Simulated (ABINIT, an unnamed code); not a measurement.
# K: phonons from the unnamed code and ABINIT

K (space group Im3̄m, No. 229). All runs use LDA. The cells differ a little: a = 5.043 Å (unnamed code) and a = 5.050 Å (ABINIT).

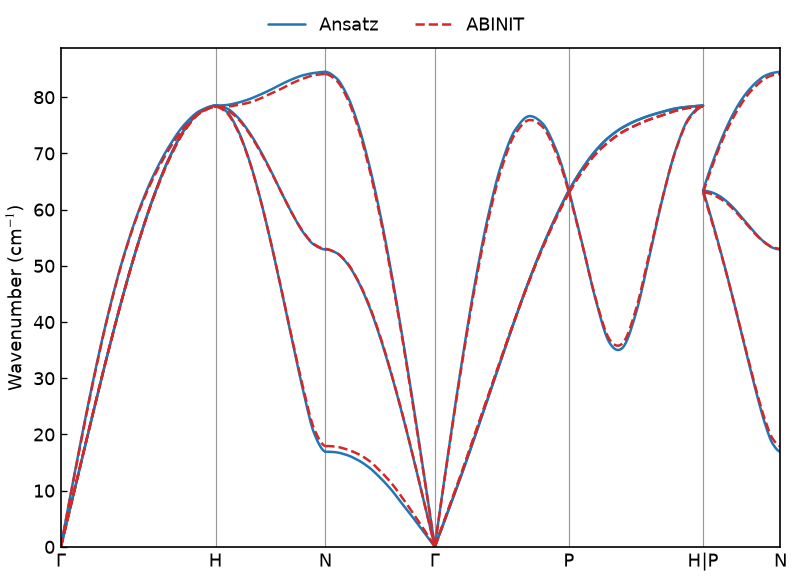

| branch at N | unnamed code (cm⁻¹) | ABINIT (cm⁻¹) |
| --- | --- | --- |
| 1 | 16.9 | 17.9 |
| 2 | 52.9 | 53.0 |
| 3 | 84.5 | 84.1 |

The largest difference at the labelled points that lie on all the meshes is 1.0 cm⁻¹, at N between the unnamed code and ABINIT: 1.2 % of the highest frequency. Besides the program, at least the pseudopotentials, the smearing, the cutoffs and the k-point meshes differ between the runs.

Values given without a source come from calculations.

Wall times in the study that this comes from, which may hold more runs than are used here (LDA, K, 1 atom), on shared hosts:

| program | run | k-mesh | cutoff | q-mesh | hardware | wall time |
| --- | --- | --- | --- | --- | --- | --- |
| unnamed code | DFPT phonons | 16×16×16 | 420 eV | 4×4×4 | 4 threads of Arm Neoverse V2 | 2.1 min |

Each time is that of one step. Some steps read the files of earlier runs, which need not all be listed here.
